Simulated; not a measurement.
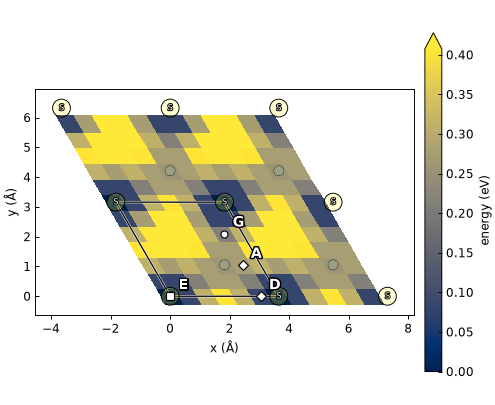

Si on a two-dimensional sheet of ZrS₂ (1T type) (3 atoms of substrate and one adsorbate in a 1 × 1 cell). Si is moved over the surface cell; relaxed at each place: the height of the adsorbate's atoms; substrate rigid; the origin of the map has the adsorbate above S3. Places are given modulo a cell vector. The map is drawn in real space over the plane of the surface. Grid: 6 × 6 points; 10 points were computed and 26 follow by symmetry. All energies are given in eV relative to the lowest grid point. The relaxed height changes by up to 1.1 Å between neighbouring points. With one adsorbate in each 1 × 1 cell, its nearest image is 3.6 Å away, so neighbouring adsorbates interact. Computed with DFT PBE+D3(BJ), scalar-relativistic, plane waves, PAW. Settings: cutoff 420 eV, k-mesh 9×9×1, gaussian smearing 0.05 eV, spin-polarised.

In the figure: one coloured cell a grid point, labelled circles for the atoms of the top layer and small ones for the second layer, the outline of one cell of the 2 × 2 shown, one colour for all values above the top of the scale, lettered points.

Is G the lowest point of the computed grid?

No. G lies 0.213 eV above the lowest grid point, which is at the top site over a surface S atom, (0/6, 0/6) of the cell vectors.

Rank the lettered points by energy, lowest first.

E (0.000 eV), D (0.081 eV), G (0.213 eV), A (0.277 eV).

PAW datasets: the set soft_1.

Cost: a run of the calculation behind this (4 atoms in its input) took 28 min of wall time on one thread of Arm Neoverse V2. The command was `dft run input.yaml --threads 1 --pin off --max-ram 3072MiB --backend cpu --events-out ev --progress --plain --runs-dir out`. The host was shared, so the time is rough. The program was a development build.
